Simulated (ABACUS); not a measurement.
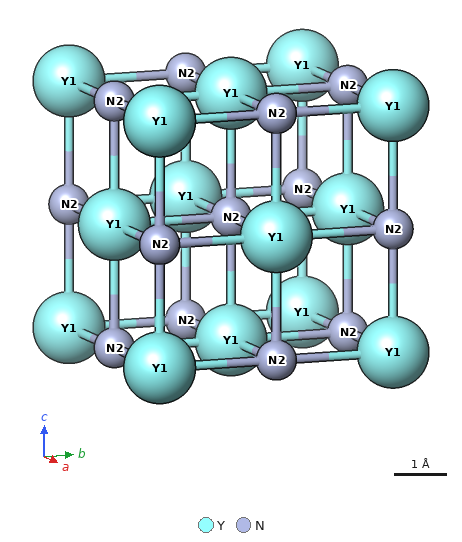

*The input geometry (ball-and-stick view of the cell 4 times as large as that of the calculation, set on its symmetry axes, seen slightly off an axis; atoms are numbered from 1 in the order of the input). An atom can appear more than once, as a periodic image.*

Near neighbours in the periodic cell (some may lie outside the picture): Y has 6 N at 2.44 Å; N has 6 Y at 2.44 Å.

# YN: band-structure run

System: YN (2 atoms in the cell).
Method: Kohn-Sham DFT of a periodic cell, r2SCAN, SG15 ONCV 1.2 PBE, no spin polarisation (ABACUS 3.10.1).

The structure derives from an entry of the Crystallography Open Database. It belongs to a series of runs on one base structure; here: bands on the converged density.

### The input
```
INPUT_PARAMETERS
suffix              YN
calculation         nscf
basis_type          pw
pseudo_dir          ./
symmetry            -1
dft_functional      MGGA_X_R2SCAN+MGGA_C_R2SCAN
ecutwfc             97.0
pseudo_rcut         7
nspin               1
nbands              18
ks_solver           dav
smearing_method     fd
smearing_sigma      0.00367493
scf_thr             1e-08
scf_nmax            100
mixing_type         broyden
mixing_beta         0.7
mixing_tau          1
init_chg            file
pw_diag_thr         1e-07
out_band            1
kpar                4
```

### File STRU
```
ATOMIC_SPECIES
Y 88.9058 Y_ONCV_PBE-1.2.upf
N 14.0070 N_ONCV_PBE-1.2.upf

LATTICE_CONSTANT
1.8897261246

LATTICE_VECTORS
0.0000000000 2.4385000000 2.4385000000
2.4385000000 0.0000000000 2.4385000000
2.4385000000 2.4385000000 0.0000000000

ATOMIC_POSITIONS
Direct

Y
0.0
1
0.0000000000 0.0000000000 0.0000000000 1 1 1

N
0.0
1
0.5000000000 0.5000000000 0.5000000000 1 1 1
```

### File KPT
```
K_POINTS
12
Line
0.00000000 0.00000000 0.00000000 10 // G
0.50000000 0.00000000 0.50000000 10 // X
0.50000000 0.25000000 0.75000000 10 // W
0.37500000 0.37500000 0.75000000 10 // K
0.00000000 0.00000000 0.00000000 10 // G
0.50000000 0.50000000 0.50000000 10 // L
0.62500000 0.25000000 0.62500000 10 // U
0.50000000 0.25000000 0.75000000 10 // W
0.50000000 0.50000000 0.50000000 10 // L
0.37500000 0.37500000 0.75000000 1 // K
0.62500000 0.25000000 0.62500000 10 // U
0.50000000 0.00000000 0.50000000 1 // X
```

Hardware: 4 threads of Intel Xeon @ 2.50GHz (Skylake/Cascade Lake), 64 GiB of memory available, shared host.

Run as:
```bash
OMP_NUM_THREADS=1 mpirun -np 4 abacus > log
```

### What the program printed
```
ABACUS v3.10.1

               Atomic-orbital Based Ab-initio Computation at UStc

 ------------------------------------------------------------------------------------

 READING GENERAL INFORMATION
                           global_out_dir = OUT.YN/
                           global_in_card = INPUT
                               pseudo_dir = ./
                              orbital_dir =
                                    DSIZE = 4
                                    GSIZE = 1

 READING UNITCELL INFORMATION
                                    ntype = 2
                  lattice constant (Bohr) = 1.88973
              lattice constant (Angstrom) = 1

 READING ATOM TYPE 1
                               atom label = Y
                      L=0, number of zeta = 1
                      L=1, number of zeta = 1
                      L=2, number of zeta = 1
             number of atom for this type = 1

 READING ATOM TYPE 2
                               atom label = N
                      L=0, number of zeta = 1
                      L=1, number of zeta = 1
                      L=2, number of zeta = 1
             number of atom for this type = 1

                        TOTAL ATOM NUMBER = 2
DIRECT COORDINATES
    atom                   x                   y                   z     mag                  vx                  vy                  vz
taud_Y1            0.0000000000        0.0000000000        0.0000000000  0.0000        0.0000000000        0.0000000000        0.0000000000
taud_N1            0.5000000000        0.5000000000        0.5000000000  0.0000        0.0000000000        0.0000000000        0.0000000000

                          Volume (Bohr^3) = 195.702
                             Volume (A^3) = 29

 Lattice vectors: (Cartesian coordinate: in unit of a_0)
                   +0             +2.4385             +2.4385
              +2.4385                  +0             +2.4385
              +2.4385             +2.4385                  +0
 Reciprocal vectors: (Cartesian coordinate: in unit of 2 pi/a_0)
            -0.205044           +0.205044           +0.205044
            +0.205044           -0.205044           +0.205044
            +0.205044           +0.205044           -0.205044
 The esolver type has been set to : ksdft_pw

                PAO radial cut off (Bohr) = 7

 Read in pseudopotential file is Y_ONCV_PBE-1.2.upf
                     pseudopotential type = NC
          exchange-correlation functional = PBE
                 nonlocal core correction = 0
                        valence electrons = 11
                                     lmax = 2
                           number of zeta = 0
                     number of projectors = 6
                           L of projector = 0
                           L of projector = 0
                           L of projector = 1
                           L of projector = 1
                           L of projector = 2
                           L of projector = 2
 XC functional updated to : MGGA_X_R2SCAN+MGGA_C_R2SCAN
          exchange-correlation functional = MGGA_X_R2SCAN+MGGA_C_R2SCAN
                PAO radial cut off (Bohr) = 7

 Read in pseudopotential file is N_ONCV_PBE-1.2.upf
                     pseudopotential type = NC
          exchange-correlation functional = PBE
                 nonlocal core correction = 0
                        valence electrons = 5
                                     lmax = 1
                           number of zeta = 0
                     number of projectors = 4
                           L of projector = 0
                           L of projector = 0
                           L of projector = 1
                           L of projector = 1
 XC functional updated to : MGGA_X_R2SCAN+MGGA_C_R2SCAN
          exchange-correlation functional = MGGA_X_R2SCAN+MGGA_C_R2SCAN
     initial pseudo atomic orbital number = 0

 SETUP THE ELECTRONS NUMBER
             electron number of element Y = 11
       total electron number of element Y = 11
             electron number of element N = 5
       total electron number of element N = 5
            AUTOSET number of electrons:  = 16
                           occupied bands = 8
                                   NBANDS = 18
                                   NLOCAL = 18

%%%%%%%%%%%%%%%%%%%%%%%%%%%%%%%%%%%%%%%%%%%%%%%%%%%%%%%%%%%%%%%%%%%%%%%%%%%%%%%%%%%%%%%%%%%%%%%%%%%%%%%%%%
 Warning: the number of valence electrons in pseudopotential > 3 for Y: [Kr] 4d1 5s2
 Pseudopotentials with additional electrons can yield (more) accurate outcomes, but may be less efficient.
 If you're confident that your chosen pseudopotential is appropriate, you can safely ignore this warning.
%%%%%%%%%%%%%%%%%%%%%%%%%%%%%%%%%%%%%%%%%%%%%%%%%%%%%%%%%%%%%%%%%%%%%%%%%%%%%%%%%%%%%%%%%%%%%%%%%%%%%%%%%%

 SETUP THE PLANE WAVE BASIS
 energy cutoff for charge/potential (unit:Ry) = 388
            fft grid for charge/potential = [ 45, 45, 45 ]
                        fft grid division = [ 1, 1, 1 ]
        big fft grid for charge/potential = [ 45, 45, 45 ]
                                     nbxx = 91125
                                     nrxx = 91125

 SETUP PLANE WAVES FOR CHARGE/POTENTIAL
                    number of plane waves = 25125
                         number of sticks = 1135

 PARALLEL PW FOR CHARGE/POTENTIAL
     PROC   COLUMNS(POT)             PW
        1           1135          25125
 --------------- sum -------------------
        1           1135          25125
                            number of |g| = 280
                                  max |g| = 34.9798
                                  min |g| = 0

----------- Double Check Mixing Parameters Begin ------------
mixing_type: broyden
mixing_beta: 0.7
mixing_gg0: 1
mixing_gg0_min: 0.1
mixing_ndim: 8
----------- Double Check Mixing Parameters End ------------

 SETUP K-POINTS
                                    nspin = 1
                                   nkstot = 102
K-POINTS DIRECT COORDINATES
 KPOINTS    DIRECT_X    DIRECT_Y    DIRECT_Z  WEIGHT
       1  0.00000000  0.00000000  0.00000000  1.0000
       2  0.05000000  0.00000000  0.05000000  1.0000
       3  0.10000000  0.00000000  0.10000000  1.0000
       4  0.15000000  0.00000000  0.15000000  1.0000
       5  0.20000000  0.00000000  0.20000000  1.0000
       6  0.25000000  0.00000000  0.25000000  1.0000
       7  0.30000000  0.00000000  0.30000000  1.0000
       8  0.35000000  0.00000000  0.35000000  1.0000
       9  0.40000000  0.00000000  0.40000000  1.0000
      10  0.45000000  0.00000000  0.45000000  1.0000
      11  0.50000000  0.00000000  0.50000000  1.0000
      12  0.50000000  0.02500000  0.52500000  1.0000
      13  0.50000000  0.05000000  0.55000000  1.0000
      14  0.50000000  0.07500000  0.57500000  1.0000
      15  0.50000000  0.10000000  0.60000000  1.0000
      16  0.50000000  0.12500000  0.62500000  1.0000
      17  0.50000000  0.15000000  0.65000000  1.0000
      18  0.50000000  0.17500000  0.67500000  1.0000
      19  0.50000000  0.20000000  0.70000000  1.0000
      20  0.50000000  0.22500000  0.72500000  1.0000
      21  0.50000000  0.25000000  0.75000000  1.0000
      22  0.48750000  0.26250000  0.75000000  1.0000
      23  0.47500000  0.27500000  0.75000000  1.0000
      24  0.46250000  0.28750000  0.75000000  1.0000
      25  0.45000000  0.30000000  0.75000000  1.0000
      26  0.43750000  0.31250000  0.75000000  1.0000
      27  0.42500000  0.32500000  0.75000000  1.0000
      28  0.41250000  0.33750000  0.75000000  1.0000
      29  0.40000000  0.35000000  0.75000000  1.0000
      30  0.38750000  0.36250000  0.75000000  1.0000
[... 72 further k points ...]

           k-point number in this process = 26
       minimum distributed K point number = 25

[... K-POINTS CARTESIAN COORDINATES: 26 rows ...]

[... K-POINTS DIRECT COORDINATES: 26 rows ...]

 SETUP PLANE WAVES FOR WAVE FUNCTIONS
     energy cutoff for wavefunc (unit:Ry) = 97
              fft grid for wave functions = [ 45, 45, 45 ]
                    number of plane waves = 3839
                         number of sticks = 313

 PARALLEL PW FOR WAVE FUNCTIONS
     PROC   COLUMNS(POT)             PW
        1            313           3839
 --------------- sum -------------------
        1            313           3839

 SETUP NONLOCAL PSEUDOPOTENTIALS IN PLANE WAVE BASIS
 Y non-local projectors:
 projector 1 L=0
 projector 2 L=0
 projector 3 L=1
 projector 4 L=1
 projector 5 L=2
 projector 6 L=2
 N non-local projectors:
 projector 1 L=0
 projector 2 L=0
 projector 3 L=1
 projector 4 L=1
      TOTAL NUMBER OF NONLOCAL PROJECTORS = 26

 Init Non-Local PseudoPotential table :
 Init Non-Local-Pseudopotential done.

                                     npwx = 3186

 -------------------------------------------
 NONSELF-CONSISTENT
 -------------------------------------------
                                 init_chg = file
 try to read charge from file
 Read in the charge density: OUT.YN//YN-CHARGE-DENSITY.restart
 try to read kinetic energy density from file
 Read in the kinetic energy density: OUT.YN//YN-TAU-DENSITY.restart

 PW ALGORITHM --------------- ION=   1  ELEC=   1--------------------------------
 k(1/102) Iter steps (avg)=21 threshold=1e-07
 k(2/102) Iter steps (avg)=23 threshold=1e-07
 k(3/102) Iter steps (avg)=27 threshold=1e-07
 k(4/102) Iter steps (avg)=17 threshold=1e-07
 k(5/102) Iter steps (avg)=14 threshold=1e-07
 k(6/102) Iter steps (avg)=14 threshold=1e-07
 k(7/102) Iter steps (avg)=15 threshold=1e-07
 k(8/102) Iter steps (avg)=17 threshold=1e-07
 k(9/102) Iter steps (avg)=18 threshold=1e-07
 k(10/102) Iter steps (avg)=19 threshold=1e-07
 k(11/102) Iter steps (avg)=21 threshold=1e-07
 k(12/102) Iter steps (avg)=21 threshold=1e-07
 k(13/102) Iter steps (avg)=22 threshold=1e-07
 k(14/102) Iter steps (avg)=23 threshold=1e-07
 k(15/102) Iter steps (avg)=22 threshold=1e-07
 k(16/102) Iter steps (avg)=20 threshold=1e-07
 k(17/102) Iter steps (avg)=22 threshold=1e-07
 k(18/102) Iter steps (avg)=22 threshold=1e-07
 k(19/102) Iter steps (avg)=20 threshold=1e-07
 k(20/102) Iter steps (avg)=21 threshold=1e-07
 k(21/102) Iter steps (avg)=17 threshold=1e-07
 k(22/102) Iter steps (avg)=20 threshold=1e-07
 k(23/102) Iter steps (avg)=22 threshold=1e-07
 k(24/102) Iter steps (avg)=21 threshold=1e-07
 k(25/102) Iter steps (avg)=21 threshold=1e-07
 k(26/102) Iter steps (avg)=21 threshold=1e-07
[... levels at 26 k points of this process ...]

 Density error is 0.00000000000
                          Error Threshold = 1.00000000000e-07
----------------------------------------------------------
     Energy           Rydberg                 eV
----------------------------------------------------------
 E_KohnSham     -97.3305654509       -1324.2502796938
 E_KS(sigma->0) -97.3305565967       -1324.2501592264
 E_Harris       -97.3305654509       -1324.2502796938
 E_band         -4.1870972849        -56.9683811554
 E_one_elec     -9.2447022329        -125.7806266802
 E_Hartree      12.9889389601        176.7235808322
 E_xc           -15.4363469940       -210.0222754233
 E_Ewald        -85.6384374758       -1165.1707174877
 E_entropy(-TS) -0.0000177084        -0.0002409348
 E_descf        0.0000000000         0.0000000000
 E_exx          0.0000000000         0.0000000000
 E_Fermi        0.9114941357         12.4015139391
----------------------------------------------------------

 charge density convergence is achieved
 final etot is -1324.2502797 eV
 EFERMI = 12.401513939 eV

 STATE ENERGY(eV) AND OCCUPATIONS    NSPIN == 1
 1/26 kpoint (Cartesian) = 0.0000 0.0000 0.0000 (3143 pws)
       1       -30.3147      0.0196078
       2       -9.10565      0.0196078
       3       -9.10565      0.0196078
       4       -9.10565      0.0196078
       5       -1.75458      0.0196078
       6        12.1006      0.0195602
       7        12.1006      0.0195602
       8        12.1006      0.0195602
       9        15.6870    5.69200e-31
      10        15.6870    5.69200e-31
      11        15.6870    5.69200e-31
      12        16.8627    3.48949e-41
      13        17.7633    5.25045e-49
      14        17.7633    5.25044e-49
      15        23.8362        0.00000
      16        36.4647        0.00000
      17        36.4647        0.00000
      18        36.4647        0.00000

 2/26 kpoint (Cartesian) = 0.0000 0.020504 0.0000 (3135 pws)
       1       -30.3107      0.0196078
       2       -9.14005      0.0196078
       3       -9.11389      0.0196078
       4       -9.11389      0.0196078
       5       -1.69405      0.0196078
       6        11.7573      0.0196078
       7        12.0438      0.0195925
       8        12.0438      0.0195925
       9        15.5640    6.66275e-30
      10        15.8550    1.97553e-32
      11        15.8550    1.97553e-32
      12        17.0238    1.39346e-42
      13        17.7987    2.58862e-49
      14        18.1173    4.41876e-52
      15        24.0639        0.00000
      16        35.6501        0.00000
      17        35.6501        0.00000
      18        36.4988        0.00000

 3/26 kpoint (Cartesian) = 0.0000 0.041009 0.0000 (3171 pws)
       1       -30.2993      0.0196078
       2       -9.23463      0.0196078
       3       -9.13778      0.0196078
       4       -9.13778      0.0196078
       5       -1.53197      0.0196078
       6        11.0131      0.0196078
       7        11.9092      0.0196068
       8        11.9092      0.0196068
       9        15.2360    4.70783e-27
      10        16.3156    1.97439e-36
      11        16.3156    1.97439e-36
      12        17.2674    1.06730e-44
      13        17.9030    3.21470e-50
      14        19.1232    8.09774e-61
      15        24.7036        0.00000
      16        34.2956        0.00000
      17        34.2956        0.00000
      18        36.5307        0.00000

 4/26 kpoint (Cartesian) = 0.0000 0.061513 0.0000 (3163 pws)
       1       -30.2814      0.0196078
       2       -9.36787      0.0196078
       3       -9.17488      0.0196078
       4       -9.17488      0.0196078
       5       -1.32107      0.0196078
       6        10.2532      0.0196078
       7        11.7625      0.0196078
       8        11.7625      0.0196078
       9        14.7902    3.50247e-23
      10        16.9790    3.41173e-42
      11        16.9790    3.41173e-42
      12        17.5373    4.82417e-47
      13        18.0707    1.12266e-51
      14        20.4166    4.72747e-72
      15        25.6590        0.00000
      16        32.9343        0.00000
      17        32.9343        0.00000
      18        34.7520        0.00000

 5/26 kpoint (Cartesian) = 0.0000 0.082018 0.0000 (3163 pws)
       1       -30.2589      0.0196078
       2       -9.51464      0.0196078
       3       -9.22144      0.0196078
       4       -9.22144      0.0196078
       5       -1.13117      0.0196078
       6        9.68574      0.0196078
       7        11.6492      0.0196078
       8        11.6492      0.0196078
       9        14.3077    5.44287e-19
      10        17.7567    6.00182e-49
      11        17.7567    6.00182e-49
      12        17.8698    6.24469e-50
      13        18.2921    1.33987e-53
      14        21.6764    5.39487e-83
      15        26.8318        0.00000
      16        31.7067        0.00000
      17        31.7067        0.00000
      18        32.7583        0.00000

 6/26 kpoint (Cartesian) = 0.0000 0.10252 0.0000 (3178 pws)
       1       -30.2340      0.0196078
       2       -9.65370      0.0196078
       3       -9.27281      0.0196078
       4       -9.27281      0.0196078
       5       -1.02427      0.0196078
       6        9.40781      0.0196078
       7        11.5874      0.0196078
       8        11.5874      0.0196078
       9        13.8443    5.75719e-15
      10        18.2677    2.18467e-53
      11        18.5525    7.34492e-56
      12        18.5643    5.79330e-56
      13        18.5643    5.79330e-56
      14        22.6714        0.00000
      15        28.1349        0.00000
      16        30.7014        0.00000
      17        30.7014        0.00000
      18        30.7736        0.00000

[... levels at 20 further k points ...]

 --------------------------------------------
 !FINAL_ETOT_IS -1324.250279693841 eV
 --------------------------------------------

 Output bands in file: OUT.YN/BANDS_1.dat
```

### Summary

| quantity | value |
| --- | --- |
| outcome | converged |
| space group (tolerance 0.01 Å) | Fm-3m (225) |
| electrons treated | 16 |
| gap on the band path | 0.55 eV |
| wall time | 57 s (CPU time 3.8 min) |
| peak memory | 0.44 GiB |
